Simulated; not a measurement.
# C2H3BCl2: a short trajectory

Aim: follow C2H3BCl2 for 50 steps with a Nosé-Hoover thermostat (500 K) and see how far bonds stretch and how energy moves between motion and potential.

Program: an electronic-structure code, Gaussian basis. Level of theory: revPBE/6-31G* with D3(BJ) dispersion. These are calculated values, not measurements.

## (1) Structure used throughout

The structure was relaxed beforehand with PBE0-D4 in a triple-zeta def2 set.

8 atoms, charge 0, spin multiplicity 1.

Atoms are counted from 1 here; the program's logs count them from 0.

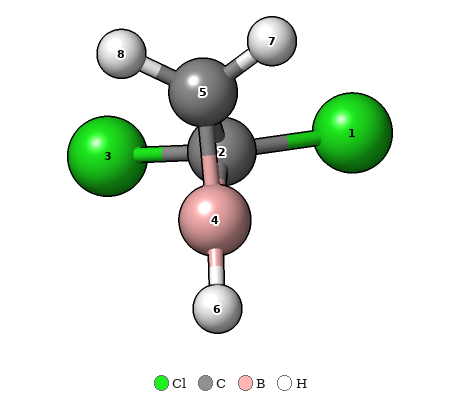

The geometry (chlorine green, carbon grey, boron pink, hydrogen white); atoms are numbered from 1 in the order of the file.

Geometry (Å):

```mol
C2H3BCl2
  3D, bonds by distance, orders not assigned

  8  8  0  0  0  0  0  0  0  0999 V2000
    0.8791   -0.9704    1.8051 Cl  0  0
   -0.2156   -0.4028    0.5616 C   0  0
   -1.7964   -1.1589    0.5763 Cl  0  0
   -0.1128    1.0509    0.0831 B   0  0
    0.3825   -0.0961   -0.8001 C   0  0
   -0.3044    2.1961    0.2988 H   0  0
    1.4505   -0.2685   -0.9106 H   0  0
   -0.1907   -0.4073   -1.6700 H   0  0
  1  2  8  0
  2  3  8  0
  2  4  8  0
  4  5  8  0
  4  6  8  0
  5  7  8  0
  5  8  8  0
  2  5  8  0
M  END
```

## (2) The run

Input file in.yaml:

```yaml
crystal:
  periodic: [false, false, false]
  atoms:
    - {symbol: Cl, position_ang: [0.879131, -0.970410, 1.805059]}
    - {symbol: C, position_ang: [-0.215631, -0.402843, 0.561587]}
    - {symbol: Cl, position_ang: [-1.796437, -1.158880, 0.576324]}
    - {symbol: B, position_ang: [-0.112832, 1.050883, 0.083070]}
    - {symbol: C, position_ang: [0.382458, -0.096137, -0.800147]}
    - {symbol: H, position_ang: [-0.304355, 2.196057, 0.298771]}
    - {symbol: H, position_ang: [1.450496, -0.268502, -0.910569]}
    - {symbol: H, position_ang: [-0.190729, -0.407268, -1.669994]}
basis:
  gaussian: {orbitals: "6-31G*"}
hamiltonian: {xc: {name: revPBE}, dispersion: d3bj}
md: {timestep: 1 fs, n_steps: 50, ensemble: nvt_nose_hoover, temperature: 500, initial_velocities: maxwell_boltzmann, seed: 397}
```

On the command line:

```console
$ dft run in.yaml --threads 2 --pin off --events-out ev --progress --plain --max-ram 4352MiB
```

Output:

```text
Functional definition: revPBE
  name "revPBE"
  cite "Zhang & Yang, Phys. Rev. Lett. 80, 890 (1998) doi:10.1103/PhysRevLett.80.890"
  cite "Perdew, Burke & Ernzerhof, Phys. Rev. Lett. 77, 3865 (1996) doi:10.1103/PhysRevLett.77.3865"
  parameter kappa = 1.245
  parameter beta = 0.06672455060314922
  exchange = pbe_x(kappa = kappa, mu = beta*pi^2/3)
  correlation = pbe_c(beta = beta)
1053 factors; their error is unknown
mean field evaluation 1: about -27830.9305 eV, gradient 4.6e1 eV
mean field evaluation 2: about -27821.8451 eV, gradient 7.3e1 eV
mean field evaluation 4: about -27836.1421 eV, gradient 5.4e0 eV
mean field evaluation 8: about -27836.2094 eV, gradient 3.2e-2 eV
mean field evaluation 16: about -27836.1334 eV, gradient 2.4e-4 eV
mean field -27836.13337487 eV, -1022.9590335176 hartree, gradient 1.1e-5 eV, S^2 0.000000; 0 other end points of the search recorded, 0 dependent functions left out
the calculation of the forces begins
reference -27836.13340671 eV, -1022.9590346876 hartree; 27, 27 occupied and 62, 62 virtual orbitals, 1053 factors
md step     0: t =     0.00 fs  T =   500.0 K  F+E_penalty+E_count = -27836.65328361 eV  E_kin = 0.387780 eV  conserved = -27836.26550361 eV  (29 SCF iters)
these checks for a lower state are left out or cut short: starts, cluster_reference, orbital_swaps, neighbouring_geometries, increment
1053 factors; their error is unknown
mean field -27836.08531780 eV, -1022.9572674529 hartree, gradient 1.0e-5 eV, S^2 0.000000; 0 other end points of the search recorded, 0 dependent functions left out
the calculation of the forces begins
reference -27836.08534970 eV, -1022.9572686250 hartree; 27, 27 occupied and 62, 62 virtual orbitals, 1053 factors
md step     1: t =     1.00 fs  T =   444.2 K  F+E_penalty+E_count = -27836.60661884 eV  E_kin = 0.344482 eV  conserved = -27836.26213810 eV  (29 SCF iters, 3 dispersion substeps)
these checks for a lower state are left out or cut short: starts, cluster_reference, orbital_swaps, neighbouring_geometries, increment
1053 factors; their error is unknown
mean field evaluation 32: about -27836.0337 eV, gradient 1.0e-5 eV
mean field -27836.03366074 eV, -1022.9553690910 hartree, gradient 1.0e-5 eV, S^2 0.000000; 0 other end points of the search recorded, 0 dependent functions left out
the calculation of the forces begins
reference -27836.03369269 eV, -1022.9553702652 hartree; 27, 27 occupied and 62, 62 virtual orbitals, 1053 factors
md step     2: t =     2.00 fs  T =   382.5 K  F+E_penalty+E_count = -27836.55569055 eV  E_kin = 0.296682 eV  conserved = -27836.25901755 eV  (29 SCF iters, 3 dispersion substeps)
[... from here on, the SCF cycles and remarks between the steps are left out ...]
md step     3: t =     3.00 fs  T =   365.1 K  F+E_penalty+E_count = -27836.54405931 eV  E_kin = 0.283180 eV  conserved = -27836.26090826 eV  (30 SCF iters, 3 dispersion substeps)
md step     4: t =     4.00 fs  T =   364.8 K  F+E_penalty+E_count = -27836.54674705 eV  E_kin = 0.282910 eV  conserved = -27836.26390110 eV  (29 SCF iters, 3 dispersion substeps)
md step     5: t =     5.00 fs  T =   331.8 K  F+E_penalty+E_count = -27836.52064968 eV  E_kin = 0.257360 eV  conserved = -27836.26340159 eV  (31 SCF iters, 3 dispersion substeps)
md step     6: t =     6.00 fs  T =   270.4 K  F+E_penalty+E_count = -27836.47027643 eV  E_kin = 0.209688 eV  conserved = -27836.26075823 eV  (30 SCF iters, 3 dispersion substeps)
md step     7: t =     7.00 fs  T =   225.8 K  F+E_penalty+E_count = -27836.43381695 eV  E_kin = 0.175140 eV  conserved = -27836.25891126 eV  (31 SCF iters, 3 dispersion substeps)
md step     8: t =     8.00 fs  T =   232.8 K  F+E_penalty+E_count = -27836.43948453 eV  E_kin = 0.180573 eV  conserved = -27836.25922591 eV  (31 SCF iters, 3 dispersion substeps)
md step     9: t =     9.00 fs  T =   285.5 K  F+E_penalty+E_count = -27836.48244765 eV  E_kin = 0.221391 eV  conserved = -27836.26148219 eV  (32 SCF iters, 3 dispersion substeps)
md step    10: t =    10.00 fs  T =   341.4 K  F+E_penalty+E_count = -27836.52823287 eV  E_kin = 0.264806 eV  conserved = -27836.26400763 eV  (32 SCF iters, 3 dispersion substeps)
md step    11: t =    11.00 fs  T =   357.3 K  F+E_penalty+E_count = -27836.54031171 eV  E_kin = 0.277076 eV  conserved = -27836.26400697 eV  (31 SCF iters, 3 dispersion substeps)
md step    12: t =    12.00 fs  T =   337.1 K  F+E_penalty+E_count = -27836.52124974 eV  E_kin = 0.261469 eV  conserved = -27836.26075782 eV  (30 SCF iters, 3 dispersion substeps)
md step    13: t =    13.00 fs  T =   335.5 K  F+E_penalty+E_count = -27836.51800103 eV  E_kin = 0.260235 eV  conserved = -27836.25895905 eV  (31 SCF iters, 3 dispersion substeps)
md step    14: t =    14.00 fs  T =   379.8 K  F+E_penalty+E_count = -27836.55493726 eV  E_kin = 0.294519 eV  conserved = -27836.26185883 eV  (31 SCF iters, 3 dispersion substeps)
md step    15: t =    15.00 fs  T =   423.6 K  F+E_penalty+E_count = -27836.59155147 eV  E_kin = 0.328489 eV  conserved = -27836.26479713 eV  (30 SCF iters, 3 dispersion substeps)
md step    16: t =    16.00 fs  T =   415.7 K  F+E_penalty+E_count = -27836.58437742 eV  E_kin = 0.322404 eV  conserved = -27836.26402622 eV  (30 SCF iters, 3 dispersion substeps)
md step    17: t =    17.00 fs  T =   365.2 K  F+E_penalty+E_count = -27836.54221015 eV  E_kin = 0.283266 eV  conserved = -27836.26130449 eV  (30 SCF iters, 3 dispersion substeps)
md step    18: t =    18.00 fs  T =   320.2 K  F+E_penalty+E_count = -27836.50515046 eV  E_kin = 0.248371 eV  conserved = -27836.25942364 eV  (30 SCF iters, 3 dispersion substeps)
md step    19: t =    19.00 fs  T =   316.5 K  F+E_penalty+E_count = -27836.50222924 eV  E_kin = 0.245494 eV  conserved = -27836.25966115 eV  (48 SCF iters, 3 dispersion substeps)
md step    20: t =    20.00 fs  T =   349.6 K  F+E_penalty+E_count = -27836.52971804 eV  E_kin = 0.271106 eV  conserved = -27836.26185232 eV  (30 SCF iters, 3 dispersion substeps)
md step    21: t =    21.00 fs  T =   378.0 K  F+E_penalty+E_count = -27836.55395609 eV  E_kin = 0.293184 eV  conserved = -27836.26437328 eV  (30 SCF iters, 3 dispersion substeps)
md step    22: t =    22.00 fs  T =   358.5 K  F+E_penalty+E_count = -27836.53844191 eV  E_kin = 0.278075 eV  conserved = -27836.26434832 eV  (31 SCF iters, 3 dispersion substeps)
md step    23: t =    23.00 fs  T =   296.7 K  F+E_penalty+E_count = -27836.48659088 eV  E_kin = 0.230112 eV  conserved = -27836.26081409 eV  (31 SCF iters, 3 dispersion substeps)
md step    24: t =    24.00 fs  T =   253.4 K  F+E_penalty+E_count = -27836.45042167 eV  E_kin = 0.196535 eV  conserved = -27836.25853642 eV  (32 SCF iters, 3 dispersion substeps)
md step    25: t =    25.00 fs  T =   264.7 K  F+E_penalty+E_count = -27836.46166029 eV  E_kin = 0.205283 eV  conserved = -27836.26134424 eV  (32 SCF iters, 3 dispersion substeps)
md step    26: t =    26.00 fs  T =   286.6 K  F+E_penalty+E_count = -27836.48137442 eV  E_kin = 0.222265 eV  conserved = -27836.26443514 eV  (32 SCF iters, 3 dispersion substeps)
md step    27: t =    27.00 fs  T =   264.9 K  F+E_penalty+E_count = -27836.46340540 eV  E_kin = 0.205479 eV  conserved = -27836.26362917 eV  (31 SCF iters, 3 dispersion substeps)
md step    28: t =    28.00 fs  T =   207.9 K  F+E_penalty+E_count = -27836.41596520 eV  E_kin = 0.161204 eV  conserved = -27836.26080621 eV  (32 SCF iters, 3 dispersion substeps)
md step    29: t =    29.00 fs  T =   164.2 K  F+E_penalty+E_count = -27836.37995514 eV  E_kin = 0.127334 eV  conserved = -27836.25895219 eV  (32 SCF iters, 3 dispersion substeps)
md step    30: t =    30.00 fs  T =   168.9 K  F+E_penalty+E_count = -27836.38375658 eV  E_kin = 0.130998 eV  conserved = -27836.25936399 eV  (32 SCF iters, 3 dispersion substeps)
md step    31: t =    31.00 fs  T =   214.5 K  F+E_penalty+E_count = -27836.42111104 eV  E_kin = 0.166324 eV  conserved = -27836.26173026 eV  (32 SCF iters, 3 dispersion substeps)
md step    32: t =    32.00 fs  T =   257.4 K  F+E_penalty+E_count = -27836.45633751 eV  E_kin = 0.199599 eV  conserved = -27836.26411821 eV  (32 SCF iters, 3 dispersion substeps)
md step    33: t =    33.00 fs  T =   258.1 K  F+E_penalty+E_count = -27836.45582282 eV  E_kin = 0.200140 eV  conserved = -27836.26356067 eV  (31 SCF iters, 3 dispersion substeps)
md step    34: t =    34.00 fs  T =   231.1 K  F+E_penalty+E_count = -27836.43078277 eV  E_kin = 0.179201 eV  conserved = -27836.25995181 eV  (31 SCF iters, 3 dispersion substeps)
md step    35: t =    35.00 fs  T =   236.1 K  F+E_penalty+E_count = -27836.43306921 eV  E_kin = 0.183087 eV  conserved = -27836.25884338 eV  (31 SCF iters, 3 dispersion substeps)
md step    36: t =    36.00 fs  T =   289.5 K  F+E_penalty+E_count = -27836.47757699 eV  E_kin = 0.224559 eV  conserved = -27836.26245545 eV  (31 SCF iters, 3 dispersion substeps)
md step    37: t =    37.00 fs  T =   333.9 K  F+E_penalty+E_count = -27836.51372356 eV  E_kin = 0.258956 eV  conserved = -27836.26491073 eV  (31 SCF iters, 3 dispersion substeps)
md step    38: t =    38.00 fs  T =   323.6 K  F+E_penalty+E_count = -27836.50350701 eV  E_kin = 0.250987 eV  conserved = -27836.26342821 eV  (31 SCF iters, 3 dispersion substeps)
md step    39: t =    39.00 fs  T =   279.0 K  F+E_penalty+E_count = -27836.46539105 eV  E_kin = 0.216355 eV  conserved = -27836.26066376 eV  (31 SCF iters, 3 dispersion substeps)
md step    40: t =    40.00 fs  T =   249.1 K  F+E_penalty+E_count = -27836.44018355 eV  E_kin = 0.193203 eV  conserved = -27836.25925935 eV  (31 SCF iters, 3 dispersion substeps)
md step    41: t =    41.00 fs  T =   261.2 K  F+E_penalty+E_count = -27836.44970008 eV  E_kin = 0.202570 eV  conserved = -27836.26005969 eV  (31 SCF iters, 3 dispersion substeps)
md step    42: t =    42.00 fs  T =   300.4 K  F+E_penalty+E_count = -27836.48176535 eV  E_kin = 0.232998 eV  conserved = -27836.26243762 eV  (30 SCF iters, 3 dispersion substeps)
md step    43: t =    43.00 fs  T =   323.6 K  F+E_penalty+E_count = -27836.50074675 eV  E_kin = 0.250999 eV  conserved = -27836.26426282 eV  (31 SCF iters, 3 dispersion substeps)
md step    44: t =    44.00 fs  T =   302.0 K  F+E_penalty+E_count = -27836.48168857 eV  E_kin = 0.234196 eV  conserved = -27836.26287544 eV  (31 SCF iters, 3 dispersion substeps)
md step    45: t =    45.00 fs  T =   263.6 K  F+E_penalty+E_count = -27836.44747942 eV  E_kin = 0.204474 eV  conserved = -27836.25919278 eV  (31 SCF iters, 3 dispersion substeps)
md step    46: t =    46.00 fs  T =   269.2 K  F+E_penalty+E_count = -27836.45058034 eV  E_kin = 0.208746 eV  conserved = -27836.25880242 eV  (32 SCF iters, 3 dispersion substeps)
md step    47: t =    47.00 fs  T =   324.2 K  F+E_penalty+E_count = -27836.49604338 eV  E_kin = 0.251414 eV  conserved = -27836.26249151 eV  (32 SCF iters, 3 dispersion substeps)
md step    48: t =    48.00 fs  T =   368.7 K  F+E_penalty+E_count = -27836.53149349 eV  E_kin = 0.285944 eV  conserved = -27836.26447914 eV  (31 SCF iters, 3 dispersion substeps)
md step    49: t =    49.00 fs  T =   363.9 K  F+E_penalty+E_count = -27836.52502958 eV  E_kin = 0.282194 eV  conserved = -27836.26291406 eV  (31 SCF iters, 3 dispersion substeps)
these checks for a lower state are left out or cut short: starts, cluster_reference, orbital_swaps, neighbouring_geometries, increment
1053 factors; their error is unknown
mean field -27835.98759531 eV, -1022.9536762174 hartree, gradient 1.3e-5 eV, S^2 0.000000; 0 other end points of the search recorded, 0 dependent functions left out
the calculation of the forces begins
reference -27835.98762718 eV, -1022.9536773889 hartree; 27, 27 occupied and 62, 62 virtual orbitals, 1053 factors
1053 factors; their error is unknown
mean field evaluation 416: about -27835.9876 eV, gradient 3.9e-4 eV
mean field -27835.98759531 eV, -1022.9536762174 hartree, gradient 1.3e-5 eV, S^2 0.000000; 1 other end points of the search recorded, 0 dependent functions left out
the calculation of the forces begins
reference -27835.98762718 eV, -1022.9536773889 hartree; 27, 27 occupied and 62, 62 virtual orbitals, 1053 factors
md step    50: t =    50.00 fs  T =   331.8 K  F+E_penalty+E_count = -27836.49656695 eV  E_kin = 0.257293 eV  conserved = -27836.26046256 eV  (49 SCF iters, 3 dispersion substeps)
Total energy: -27836.49659883 eV, -1022.9723817518 hartree
Atom 0 at     0.951138    -0.892001     1.792586 Å, force    -0.718985    -0.038528     0.053036 eV/Å
Atom 1 at    -0.335857    -0.434150     0.548473 Å, force     1.294222     0.835396    -0.753164 eV/Å
Atom 2 at    -1.912815    -1.217401     0.543300 Å, force     0.141897    -0.254817     0.215935 eV/Å
Atom 3 at     0.056893     1.052161     0.184491 Å, force     0.506128    -0.841197     0.617638 eV/Å
Atom 4 at     0.452584    -0.122332    -0.763635 Å, force    -1.024475     0.020733    -1.105747 eV/Å
Atom 5 at     0.154561     2.150883     0.646810 Å, force    -0.140741     0.026796    -0.263383 eV/Å
Atom 6 at     1.456227    -0.556398    -1.070049 Å, force    -1.075197     0.394718     0.444797 eV/Å
Atom 7 at    -0.318100    -0.102142    -1.624922 Å, force     1.017151    -0.143099     0.790889 eV/Å
Dipole moment:     0.065244     0.220422    -0.348782 e Å
```

Wall time 79 s (2 threads of Arm Neoverse V1, shared host).

## (3) Frames and traces

Every 4 steps, with energies from the start:

```
time (fs)  T (K)  potential (meV)  conserved (meV)  C2–Cl3 (Å)
      0.0    500              0.0             0.00       1.752
      4.0    365            106.5             1.60       1.747
      8.0    233            213.8             6.28       1.753
     12.0    337            132.0             4.75       1.773
     16.0    416             68.9             1.48       1.809
     20.0    350            123.6             3.65       1.850
     24.0    253            202.9             6.97       1.885
     28.0    208            237.3             4.70       1.901
     32.0    257            196.9             1.39       1.890
     36.0    290            175.7             3.05       1.853
     40.0    249            213.1             6.25       1.805
     44.0    302            171.6             2.63       1.768
     48.0    369            121.8             1.02       1.756
```

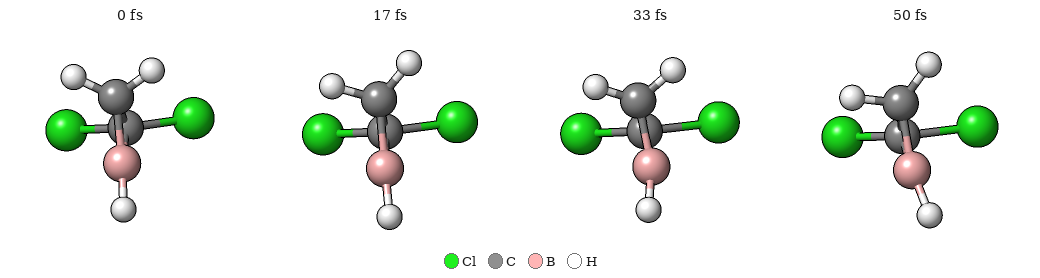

Four frames; sticks are those of the first frame.

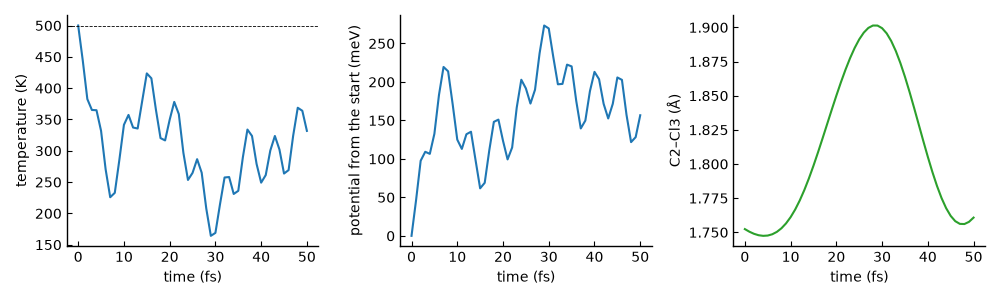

Temperature (the set value dashed), potential energy and the bond that swings most.

Positions (Å) and forces (eV/Å) at 50.0 fs:

```xyz
8

Cl    0.951   -0.892    1.793   -0.719   -0.039    0.053
C    -0.336   -0.434    0.548    1.294    0.835   -0.753
Cl   -1.913   -1.217    0.543    0.142   -0.255    0.216
B     0.057    1.052    0.184    0.506   -0.841    0.618
C     0.453   -0.122   -0.764   -1.024    0.021   -1.106
H     0.155    2.151    0.647   -0.141    0.027   -0.263
H     1.456   -0.556   -1.070   -1.075    0.395    0.445
H    -0.318   -0.102   -1.625    1.017   -0.143    0.791
```

## (4) Results

```
                              quantity                          value
                                length             50 steps of 1.0 fs
     temperature, first and last frame                     500, 332 K
              temperature, second half  mean 275 K, from 164 to 369 K
                swing of the potential                        273 meV
largest change of the conserved energy                       6.97 meV
                       range of C2–Cl3               1.747 to 1.901 Å
```

In words: The temperature starts at 500 K and ranges from 164 to 500 K; in so small a system it swings widely. The conserved energy moves by 6.97 meV, 2.5 % of the potential's swing, so the step is short enough for this stretch. C2–Cl3 swings most, by 0.15 Å; no bond breaks. A run of 50 fs gives no averages.
